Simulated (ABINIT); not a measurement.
# AlP and AlAs side by side

AlP and AlAs in one structure type (F4̄3m), both computed with PBE in ABINIT. They differ in one element alone, P and As, which stand in one column of the periodic table. Each panel has its zero at its own valence-band top.

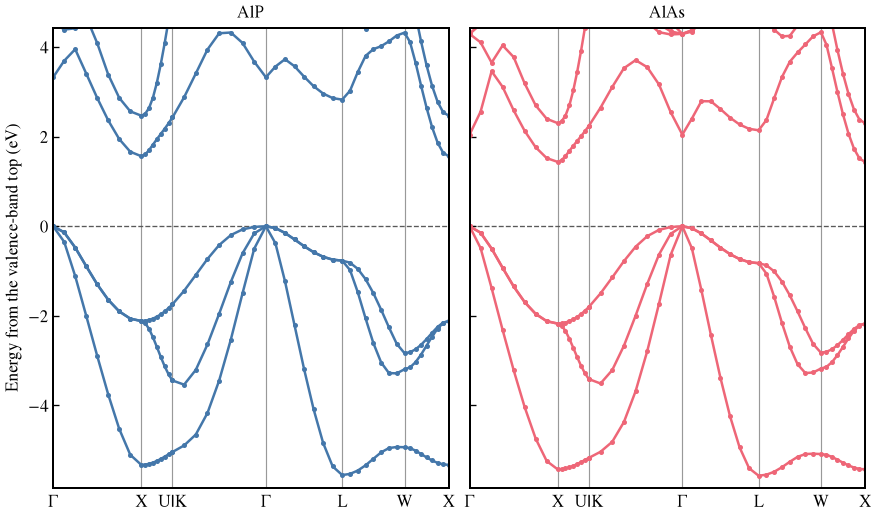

```
compound  a (Å)  gap on the path (eV)      kind  valence top  conduction bottom
     AlP   5.45                  1.56  indirect            Γ                  X
    AlAs   5.66                  1.44  indirect            Γ                  X
```

From AlP to AlAs the gap falls, from 1.56 to 1.44 eV. Both gaps are indirect on this path. Spin–orbit coupling is left out, which matters most for the heaviest of them.

Measured cost of this study's runs, whether or not they are used above (ABINIT, PBE, 2 atoms), on shared hosts:

| run | formula | k-mesh | cutoff | hardware | wall time |
| --- | --- | --- | --- | --- | --- |
| SCF | AlP | 6×6×6 | 18 Ha | 1 thread of Arm Neoverse V2 | 4 s |
| bands | AlP | – | 18 Ha | 1 thread of Arm Neoverse V2 | 7.1 s |
| SCF | AlAs | 6×6×6 | 38 Ha | 4 MPI ranks of Arm Neoverse V1 | 12 s |
| bands | AlAs | – | 38 Ha | 4 MPI ranks of Arm Neoverse V1 | 18 s |

Each time is that of one step. Some steps read the files of earlier runs, which need not all be listed here.
